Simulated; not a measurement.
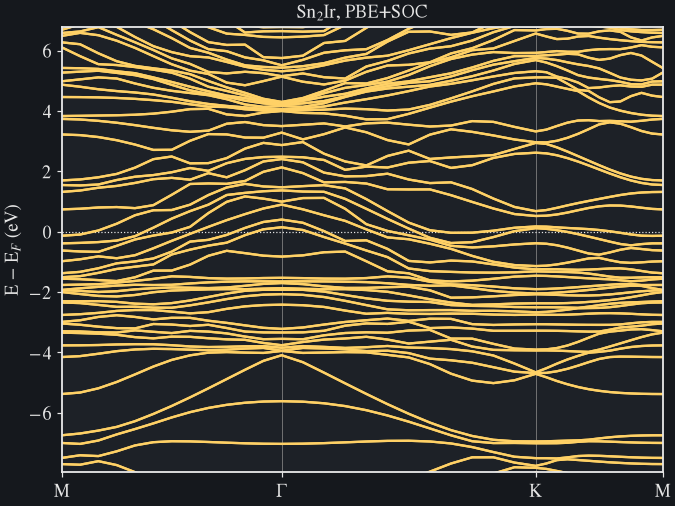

Band structure. Energies are counted from the Fermi level.

System: a (111) slab cut from Sn2Ir (Fm-3m), ended by Sn planes, 9 atoms in the cell.

```
Sn Ir
1.0
     4.55098    0.00000    0.00000
    -2.27549    3.94127    0.00000
     0.00000    0.00000   24.28965
Sn Ir
6 3
Direct
  0.00000 0.00000 0.30882
  0.33333 0.66667 0.38444
  0.66667 0.33333 0.46105
  0.00000 0.00000 0.53895
  0.33333 0.66667 0.61556
  0.66667 0.33333 0.69118
  0.66667 0.33333 0.34834
  0.33333 0.66667 0.50000
  0.00000 0.00000 0.65166
```

Level of theory: DFT PBE, spin-orbit coupling, plane waves, PAW, 9×9×1 k mesh.

Does this material conduct, going by its bands?

A metal: 12 spinor bands cross the Fermi level along this path (the two partners of a degenerate pair count as two).

Which levels at M lie nearest to the Fermi level?

At M the nearest levels lie 0.13 eV below and 0.74 eV above the Fermi level.

On which lines of the path do bands cross the Fermi level?

Bands cross the Fermi level on every line of the path.

The PBE single point with spin-orbit coupling behind this (9 atoms in its input) took 12 min (wall time) on 4 threads of Arm Neoverse V2, with a peak memory of 5.9 GiB. The host was shared, so the time is rough. The program was a development build.
